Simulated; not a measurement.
# P_B in BP (F-43m), charge 0

How does the lattice of BP (F-43m) respond to P_B at charge 0, and which states lie at the filling edge? The model is a cell of 64 host atoms with 1 B taken out and 1 P put in.

Main program and level: unnamed code; plane-wave PAW DFT, LDA; relaxation and single points of a defect supercell.

## (1) Set-up

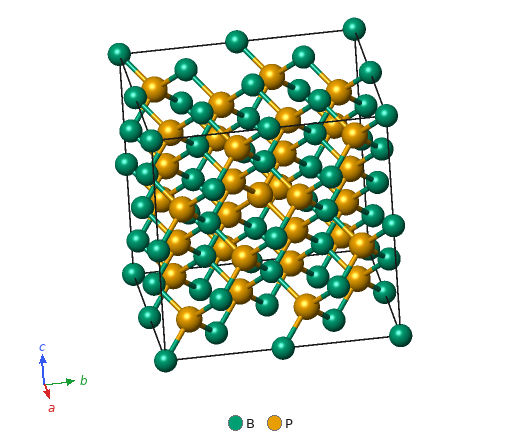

The cell as given, slightly off an axis (boron teal, phosphorus orange). Bonds to atoms that aren't drawn are left out. Some periodic images of atoms are drawn too.

The cell holds 64 atoms: 31 B and 33 P. Cell: a = 8.982 Å, b = 8.982 Å, c = 8.982 Å, α = 90.0°, β = 90.0°, γ = 90.0°. It derives from BP (space group F-43m). Nearest the centre at fractional (0.500, 0.500, 0.500): P57 at 0.00 Å, P31 at 1.94 Å, P53 at 1.94 Å, P8 at 1.94 Å, P46 at 1.94 Å, B50 at 3.18 Å, B28 at 3.18 Å, B12 at 3.18 Å.

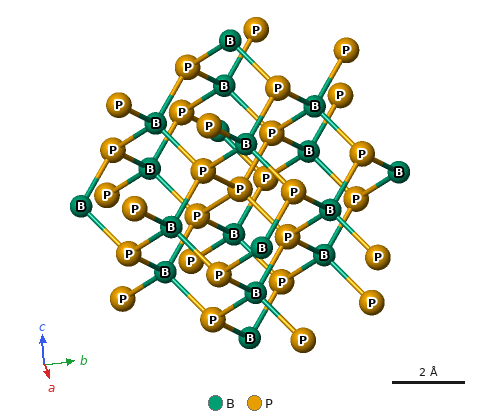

The atoms within 5 Å of the centre.

Known beforehand: the electronic dielectric constant, 9.31, and the static one, 9.42, computed on the host (DFPT, PBEsol, on the r2SCAN cell), and a cell off the functional's own equilibrium shifts the ionic part.

The cell's shortest repeat is 9.0 Å.

## (2) Relaxing the atoms, LDA

Random displacements of about 0.05 Å break the site symmetry at the start, so that the relaxation can reach a distorted minimum if there is one. Forces are taken at the zone centre alone.

File q0.relax_smeared/input.yaml:

```yaml
crystal:
  lattice:
    - [8.98158614, 0.0, 0.0]
    - [0.0, 0.0, -8.98158614]
    - [0.0, 8.98158614, 0.0]
  atoms:
    - { symbol: B, position: [0.0, 0.0, 0.0] }
    - { symbol: B, position: [0.0, 0.25, 0.25] }
    - { symbol: B, position: [0.25, 0.0, 0.25] }
    - { symbol: B, position: [0.25, 0.25, 0.0] }
    - { symbol: P, position: [0.125, 0.125, 0.375] }
    - { symbol: P, position: [0.125, 0.375, 0.125] }
    - { symbol: P, position: [0.375, 0.125, 0.125] }
    - { symbol: P, position: [0.375, 0.375, 0.375] }
    - { symbol: B, position: [0.0, 0.0, 0.5] }
    - { symbol: B, position: [0.0, 0.25, 0.75] }
    - { symbol: B, position: [0.25, 0.0, 0.75] }
    - { symbol: B, position: [0.25, 0.25, 0.5] }
    - { symbol: P, position: [0.125, 0.125, 0.875] }
    - { symbol: P, position: [0.125, 0.375, 0.625] }
    - { symbol: P, position: [0.375, 0.125, 0.625] }
    - { symbol: P, position: [0.375, 0.375, 0.875] }
    - { symbol: B, position: [0.0, 0.5, 0.0] }
    - { symbol: B, position: [0.0, 0.75, 0.25] }
    - { symbol: B, position: [0.25, 0.5, 0.25] }
    - { symbol: B, position: [0.25, 0.75, 0.0] }
    - { symbol: P, position: [0.125, 0.625, 0.375] }
    - { symbol: P, position: [0.125, 0.875, 0.125] }
    - { symbol: P, position: [0.375, 0.625, 0.125] }
    - { symbol: P, position: [0.375, 0.875, 0.375] }
    - { symbol: B, position: [0.0, 0.5, 0.5] }
    - { symbol: B, position: [0.0, 0.75, 0.75] }
    - { symbol: B, position: [0.25, 0.5, 0.75] }
    - { symbol: B, position: [0.25, 0.75, 0.5] }
    - { symbol: P, position: [0.125, 0.625, 0.875] }
    - { symbol: P, position: [0.125, 0.875, 0.625] }
    - { symbol: P, position: [0.375, 0.625, 0.625] }
    - { symbol: P, position: [0.375, 0.875, 0.875] }
    - { symbol: B, position: [0.5, 0.0, 0.0] }
    - { symbol: B, position: [0.5, 0.25, 0.25] }
    - { symbol: B, position: [0.75, 0.0, 0.25] }
    - { symbol: B, position: [0.75, 0.25, 0.0] }
    - { symbol: P, position: [0.625, 0.125, 0.375] }
    - { symbol: P, position: [0.625, 0.375, 0.125] }
    - { symbol: P, position: [0.875, 0.125, 0.125] }
    - { symbol: P, position: [0.875, 0.375, 0.375] }
    - { symbol: B, position: [0.5, 0.0, 0.5] }
    - { symbol: B, position: [0.5, 0.25, 0.75] }
    - { symbol: B, position: [0.75, 0.0, 0.75] }
    - { symbol: B, position: [0.75, 0.25, 0.5] }
    - { symbol: P, position: [0.625, 0.125, 0.875] }
    - { symbol: P, position: [0.625, 0.375, 0.625] }
    - { symbol: P, position: [0.875, 0.125, 0.625] }
    - { symbol: P, position: [0.875, 0.375, 0.875] }
    - { symbol: B, position: [0.5, 0.5, 0.0] }
    - { symbol: B, position: [0.5, 0.75, 0.25] }
    - { symbol: B, position: [0.75, 0.5, 0.25] }
    - { symbol: B, position: [0.75, 0.75, 0.0] }
    - { symbol: P, position: [0.625, 0.625, 0.375] }
    - { symbol: P, position: [0.625, 0.875, 0.125] }
    - { symbol: P, position: [0.875, 0.625, 0.125] }
    - { symbol: P, position: [0.875, 0.875, 0.375] }
    - { symbol: P, position: [0.5, 0.5, 0.5] }
    - { symbol: B, position: [0.5, 0.75, 0.75] }
    - { symbol: B, position: [0.75, 0.5, 0.75] }
    - { symbol: B, position: [0.75, 0.75, 0.5] }
    - { symbol: P, position: [0.625, 0.625, 0.875] }
    - { symbol: P, position: [0.625, 0.875, 0.625] }
    - { symbol: P, position: [0.875, 0.625, 0.625] }
    - { symbol: P, position: [0.875, 0.875, 0.875] }
  host:
    repeats: [2, 2, 2]
    atoms:
      - { symbol: B, position: [0.0, 0.0, 0.0] }
      - { symbol: B, position: [0.0, 0.5, 0.5] }
      # ... 6 more atoms of the perfect host
basis:
  ecutwfc: 420
  xc_grid: 2
hamiltonian:
  xc: lda
kpoints:
  mp_grid: { grid: [1, 1, 1] }
scf:
  occupations: { method: fermi_dirac, width: 0.01 }
  max_iter: 100
output:
  forces: true
  charged_corrections:
    epsilon: 9.31
    static_epsilon: 9.42
    defect_position: [0.5, 0.5, 0.5]
relax:
  f_tol: 0.01
  max_steps: 80
  random_displacement: { amplitude: 0.05, seed: 1360 }
checkpoint:
  write: "../q0.relax_smeared.run"
  compress: false
  write_wavefunctions: true
  write_every: 100000
```

Run with:

```
> dft run input.yaml --threads 4 --pin off --max-ram 9420MiB --backend cpu --events-out ev --progress --plain --runs-dir out
```

Numbers of over 12 decimals in the logs are rounded to 6 here.

The program printed:

```text
[... repeated set-up lines and file paths are left out, and long positions are rounded to six places ...]
Engine: dft, aarch64-unknown-linux-gnu
Pseudopotentials: kind: paw
Pseudopotential: B, paw, valence charge 3, recommended cutoff 420 eV (normal), B.paw
Pseudopotential: P, paw, valence charge 5, recommended cutoff 420 eV (normal), P.paw
Functional definition: SPW92
  exchange = slater_x
  correlation = pw_c
Crystal: 64 atoms, lattice volume = 724.535 Å³
Basis set: ecut = 420 eV, 14147 PW (Γ), exchange–correlation on 128×128×128 points (8 copies of the dense FFT grid, shifted against one another)
Bands: 193, of which v1, the nominal top of the filled ones, is band 129 counted from 1 (128 counted from 0)
Symmetry: 1 space group operations
k-points: 1
Non-local potential: B, projectors of the file, l = 0: 2, l = 1: 2, l = 2: 1
Non-local potential: P, projectors of the file, l = 0: 2, l = 1: 2, l = 2: 2
PAW form: soft (Blöchl's): semilocal exchange-correlation on the pseudo side does not see the compensation charge
PAW frozen core: B, regenerated for the run's functional, and the local potential with it (the file was generated under x = pbe(κ = 0.804, μ = 0.219515), c = pbe(β = 0.066725))
PAW frozen core: P, regenerated for the run's functional, and the local potential with it (the file was generated under x = pbe(κ = 0.804, μ = 0.219515), c = pbe(β = 0.066725))
PAW one-centre angular grid: B, 110 points (default); XC on 64 Gauss nodes
PAW one-centre angular grid: P, 110 points (default); XC on 64 Gauss nodes
Initial density: superposition of atomic densities (neutral atoms: chi_scale 0, normalization atom), corrected by the library's trained network
Initial wavefunctions: pseudopotential atomic-orbital guess
Functional: x = slater, c = lda
SCF iter   1: F=—  HF=-28614.792418 eV  |F-HF|=—  |Δ(HF+E_count)|=         —  Δρ=5.83e-3  dr2=3.93e-1  ethr=1.77e-3  ⟨swp⟩=8.0  Hψ=1028  notcnv=0  defer=44
preconditioner: auto → Kerker (q_TF=auto, 2.297 Å⁻¹)  [metal: Δε(μ)=0.015 eV  Ē_g=10.793 eV  σ=0.010 eV  W_gap=0.37  n_scr=146 (ndim 8)  ℏωp=22.2 eV  f_vac=0.000  D(μ)=88.11/eV (n_scr^D=1236)]
SCF iter   2: F=—  HF=-28614.742152 eV  |F-HF|=—  |Δ(HF+E_count)|=   5.03e-2  Δρ=3.88e-3  dr2=1.67e-1  ethr=1.52e-4  ⟨swp⟩=2.0  Hψ=281  notcnv=0  defer=53
SCF iter   3: F=—  HF=-28614.724290 eV  |F-HF|=—  |Δ(HF+E_count)|=   1.79e-2  Δρ=3.38e-3  dr2=1.45e-1  ethr=6.48e-5  ⟨swp⟩=3.0  Hψ=281  notcnv=0  defer=53
SCF iter   4: F=—  HF=-28614.708488 eV  |F-HF|=—  |Δ(HF+E_count)|=   1.58e-2  Δρ=9.92e-4  dr2=1.98e-2  ethr=5.61e-5  ⟨swp⟩=3.0  Hψ=164  notcnv=0  defer=53
SCF iter   5: F=—  HF=-28614.707519 eV  |F-HF|=—  |Δ(HF+E_count)|=   9.70e-4  Δρ=8.77e-4  dr2=1.17e-2  ethr=7.67e-6  ⟨swp⟩=2.0  Hψ=193  notcnv=0  defer=53
SCF iter   6: F=—  HF=-28614.706687 eV  |F-HF|=—  |Δ(HF+E_count)|=   8.32e-4  Δρ=3.12e-4  dr2=1.49e-3  ethr=4.54e-6  ⟨swp⟩=2.0  Hψ=141  notcnv=0  defer=53
SCF iter   7: F=—  HF=-28614.707238 eV  |F-HF|=—  |Δ(HF+E_count)|=   5.51e-4  Δρ=1.17e-4  dr2=1.79e-4  ethr=5.77e-7  ⟨swp⟩=2.0  Hψ=238  notcnv=0  defer=53
SCF iter   8: F=—  HF=-28614.707220 eV  |F-HF|=—  |Δ(HF+E_count)|=   1.76e-5  Δρ=6.93e-5  dr2=7.64e-5  ethr=6.93e-8  ⟨swp⟩=2.0  Hψ=227  notcnv=0  defer=53
SCF iter   9: F=—  HF=-28614.707214 eV  |F-HF|=—  |Δ(HF+E_count)|=   6.69e-6  Δρ=2.63e-5  dr2=9.88e-6  ethr=2.96e-8  ⟨swp⟩=2.0  Hψ=141  notcnv=0  defer=53
SCF iter  10: F=-28614.707213 eV  HF=-28614.707213 eV  |F-HF|=2.36e-7  |Δ(HF+E_count)|=   5.20e-7  Δρ=5.69e-6  dr2=3.83e-7  ethr=9.69e-10  ⟨swp⟩=3.0  Hψ=685  notcnv=0
SCF 1 converged in 10 iterations: F = -28614.707213 eV  dr2 = 3.83e-7
  greatest PAW one-centre occupation: 0.791 electrons in one spin orbital (limit 2), on the P atom at site 56 (counted from 0), in its partial waves of l = 0
relax step   1: F+E_penalty+E_count = -28614.70721281 eV  Δ(F+E_penalty+E_count) = +0.000e0 eV  max|allowed force component| = 3.551e0 eV/Å  Δτ_max = 0.0000 Å  (10 SCF iters, dr2 threshold 2.50e-6 eV, accepted)
[... the SCF cycles and remarks between the steps are left out from here to the last step ...]
relax step   2: F+E_penalty+E_count = -28618.00928928 eV  Δ(F+E_penalty+E_count) = -3.302e0 eV  max|allowed force component| = 1.467e0 eV/Å  Δτ_max = 0.1844 Å  (5 SCF iters, dr2 threshold 1.00e-4 eV, accepted)
relax step   3: F+E_penalty+E_count = -28618.25803180 eV  Δ(F+E_penalty+E_count) = -2.487e-1 eV  max|allowed force component| = 1.162e0 eV/Å  Δτ_max = 0.1942 Å  (5 SCF iters, dr2 threshold 1.00e-4 eV, accepted)
relax step   4: F+E_penalty+E_count = -28618.81593401 eV  Δ(F+E_penalty+E_count) = -5.579e-1 eV  max|allowed force component| = 1.455e-1 eV/Å  Δτ_max = 0.1030 Å  (5 SCF iters, dr2 threshold 1.00e-4 eV, accepted)
relax step   5: F+E_penalty+E_count = -28618.82175894 eV  Δ(F+E_penalty+E_count) = -5.825e-3 eV  max|allowed force component| = 1.683e-2 eV/Å  Δτ_max = 0.0200 Å  (5 SCF iters, dr2 threshold 1.32e-6 eV, accepted)
SCF iter   1: F=—  HF=-28618.821176 eV  |F-HF|=—  |Δ(HF+E_count)|=         —  Δρ=1.00e-4  dr2=8.38e-5  ethr=3.55e-7  ⟨swp⟩=5.0  Hψ=449  notcnv=0  defer=59
SCF iter   2: F=—  HF=-28618.821856 eV  |F-HF|=—  |Δ(HF+E_count)|=   6.80e-4  Δρ=4.90e-5  dr2=1.28e-5  ethr=3.25e-8  ⟨swp⟩=2.0  Hψ=225  notcnv=0  defer=59
SCF iter   3: F=—  HF=-28618.821853 eV  |F-HF|=—  |Δ(HF+E_count)|=   3.67e-6  Δρ=1.06e-5  dr2=6.00e-7  ethr=4.95e-9  ⟨swp⟩=2.0  Hψ=209  notcnv=0  defer=59
SCF iter   4: F=-28618.821853 eV  HF=-28618.821853 eV  |F-HF|=4.28e-9  |Δ(HF+E_count)|=   1.16e-7  Δρ=1.77e-6  dr2=1.91e-8  ethr=3.88e-11  ⟨swp⟩=5.0  Hψ=576  notcnv=0
SCF 6 converged in 4 iterations: F = -28618.821853 eV  dr2 = 1.91e-8
relax step   6: F+E_penalty+E_count = -28618.82185260 eV  Δ(F+E_penalty+E_count) = -9.366e-5 eV  max|allowed force component| = 2.160e-3 eV/Å  Δτ_max = 0.0019 Å  (4 SCF iters, accepted)
NSCF: frozen V_eff on 1 k-points
the band table was solved once a step of the walk had ended and its energy, with any forces and stress, was formed, with the checks that follow a solve (1046 applications of the Hamiltonian). They found nothing against the state; [...]
SCF converged after 4 iterations
Free energy (F): -28618.821853 eV
Harris-Foulkes:  -28618.821853 eV  (|F-HF|=4.28e-9)
Internal energy: -28618.821853 eV  (E = F + TS)
E sigma→0 (E₀):  -28618.821853 eV
Fermi energy:    10.541206 eV
--- Per-component energies (eV) ---
  E_band       = 794.425071
  E_kinetic    = 4021.822228
  E_local      = -2192.679820  (includes V_loc(G=0)·N_el)
  E_nonlocal   = 1529.722357
  E_hartree    = 543.132836
  E_xc         = -3077.579030
  E_vxc        = -3275.510506  (∫ρ·V_xc dr)
  E_paw        = -20077.464722  (= ΣΔE_a)
  E_vpaw       = -375.194845  (= ΣTr[D̂ρ^β])
  E_aug_tail   = -0.000010  (compensation charges beyond the density's cutoff)
  E_ewald      = -9371.069153
  E_core_change = 5.293462  (= ΣΔE_core)
  E_smearing   = -0.000000  (= −TS)
  E_closure    = -0.000000  (closes the sum)
  Σ components = -28618.821853   (vs F -28618.821853, Δ=0.00e0)
--- Forces (eV/Å), atoms counted from 1 ---
  atom   1  B      0.00014373    -0.00031783    -0.00020815
  atom   2  B      0.00001611    -0.00033292    -0.00027068
  [... 5 atoms left out ...]
  atom   8  P     -0.00130345     0.00050146    -0.00056845
  [... 3 atoms left out ...]
  atom  12  B      0.00017674     0.00057681    -0.00034150
  [... 6 atoms left out ...]
  atom  19  B      0.00023644    -0.00033965     0.00069750
  [... 7 atoms left out ...]
  atom  27  B      0.00014403    -0.00001403     0.00003740
  [... 3 atoms left out ...]
  atom  31  P     -0.00168872    -0.00119778    -0.00208455
  [... 10 atoms left out ...]
  atom  42  B     -0.00153619    -0.00085137    -0.00094956
  [... 1 atom left out ...]
  atom  44  B     -0.00064043    -0.00033328    -0.00043762
  [... 1 atom left out ...]
  atom  46  P      0.00055888    -0.00007221    -0.00076764
  [... 6 atoms left out ...]
  atom  53  P     -0.00164441     0.00142386     0.00010422
  [... 3 atoms left out ...]
  atom  57  P      0.00112953     0.00006728     0.00066598
  [... 7 atoms left out ...]
  max |Σ_I F_I| component: 3.11e-5 eV/Å
--- Band table (eV) ---
  k-point 0: bands = ["-6.2264", "-4.9941", "-4.6699", "-4.6698", [... 185 left out ...] "16.1324", "16.1325", "16.1979", "16.1980"]
--- Relaxed structure (6 steps of the walk, 6 accepted, 0 SCFs on fresh bases) ---
  F+E_penalty+E_count = -28618.82185260 eV   max|allowed force component| = 2.160e-3 eV/Å
  atoms:
    - { symbol: B, position: [-0.000106, 3.194414675902171e-5, -0.000314] }
    - { symbol: B, position: [-0.000185, 0.250123, 0.249781] }
    [... 5 atoms left out ...]
    - { symbol: P, position: [0.358185, 0.358310, 0.357957] }
    [... 3 atoms left out ...]
    - { symbol: B, position: [0.247131, 0.247264, 0.500736] }
    [... 6 atoms left out ...]
    - { symbol: B, position: [0.247131, 0.501093, 0.246914] }
    [... 7 atoms left out ...]
    - { symbol: B, position: [0.247124, 0.498968, 0.752452] }
    [... 3 atoms left out ...]
    - { symbol: P, position: [0.358189, 0.641730, 0.641401] }
    [... 10 atoms left out ...]
    - { symbol: B, position: [0.498837, 0.247254, 0.752454] }
    [... 1 atom left out ...]
    - { symbol: B, position: [0.752664, 0.247266, 0.498623] }
    [... 1 atom left out ...]
    - { symbol: P, position: [0.641603, 0.358308, 0.641401] }
    [... 6 atoms left out ...]
    - { symbol: P, position: [0.641637, 0.641771, 0.357950] }
    [... 3 atoms left out ...]
    - { symbol: P, position: [0.499902, 0.500037, 0.499670] }
    [... 7 atoms left out ...]
```

It took 29 s on 4 threads of Arm Neoverse N1, shared host; peak memory 0.7 GiB; 1.8 min of CPU time.

The steps of the relaxation:

| step | energy less that of the first step (eV) | largest force component (eV/Å) |
| --- | --- | --- |
| 1 | 0.0000 | 3.5510 |
| 2 | -3.3021 | 1.4674 |
| 3 | -3.5508 | 1.1620 |
| 4 | -4.1087 | 0.1455 |
| 5 | -4.1145 | 0.0168 |
| 6 | -4.1146 | 0.0022 |

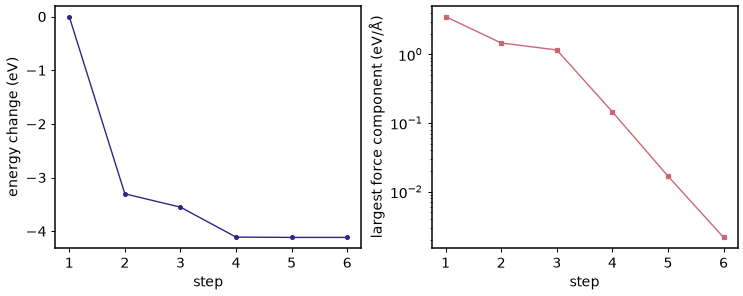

Energy and largest force along the relaxation.

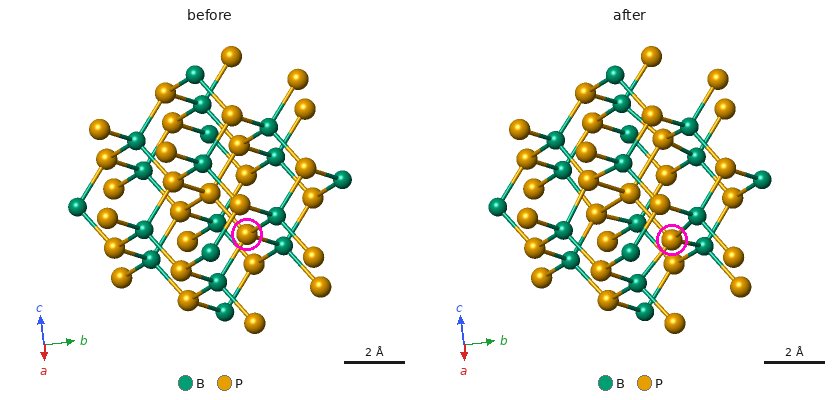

Before and after: the atoms that start within 5 Å of the centre. P53, which moves most, is ringed if it is among them.

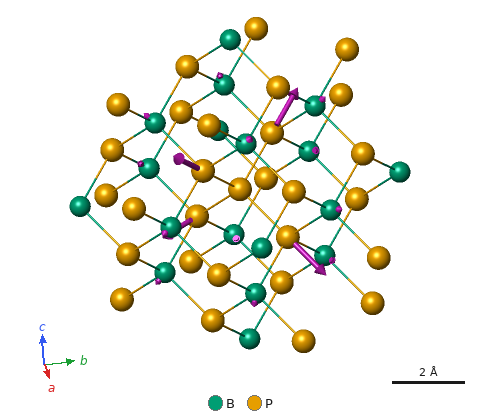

Displacements in the relaxation from the typed sites near the centre, exaggerated, the mean shift taken out; the longest in the cell stands for 0.26 Å.

The atoms that moved most (Å, from the sites as typed, ahead of the random displacement, the mean shift of all atoms taken out):

| atom | dx | dy | dz | length |
| --- | --- | --- | --- | --- |
| P53 | 0.150 | -0.150 | -0.150 | 0.260 |
| P8 | -0.150 | -0.150 | 0.150 | 0.260 |
| P46 | 0.150 | 0.150 | 0.150 | 0.260 |
| P31 | -0.150 | 0.150 | -0.150 | 0.260 |
| B60 | 0.025 | 0.010 | -0.025 | 0.037 |
| B42 | -0.010 | 0.025 | 0.025 | 0.037 |
| B27 | -0.025 | 0.025 | 0.010 | 0.036 |
| B34 | 0.010 | -0.025 | 0.025 | 0.036 |

The largest force component ends at 0.0022 eV/Å, within the tolerance of 0.01 eV/Å. The energy fell by 4.11 eV, counted from the randomly displaced start.

Neighbours of P57 at the end:

| atom | distance (Å) |
| --- | --- |
| P31 | 2.205 |
| P8 | 2.205 |
| P46 | 2.205 |
| P53 | 2.205 |
| B51 | 3.210 |
| B50 | 3.210 |
| B28 | 3.211 |
| B19 | 3.211 |
| B58 | 3.211 |
| B44 | 3.211 |
| B59 | 3.211 |
| B34 | 3.211 |
| B12 | 3.211 |
| B60 | 3.211 |
| B27 | 3.211 |
| B42 | 3.211 |

[end of part 1 of 2]

[Logs are printed without paths, hosts, clocks, repeated set-up lines and the standing remarks that a program may print on its own settings, such as how far it seeks lower states.]

[Hosts, paths, dates, database ids (printed as entryN), source tags and the programs' standing remarks are cut or masked in the printed files.]

[A defect's name tells the site on which it was built; relaxed atoms can leave that site.]

[For some hosts the program warned that the k-mesh of the response run may be too coarse for force constants and the static dielectric constant; such warnings are not shown here.]
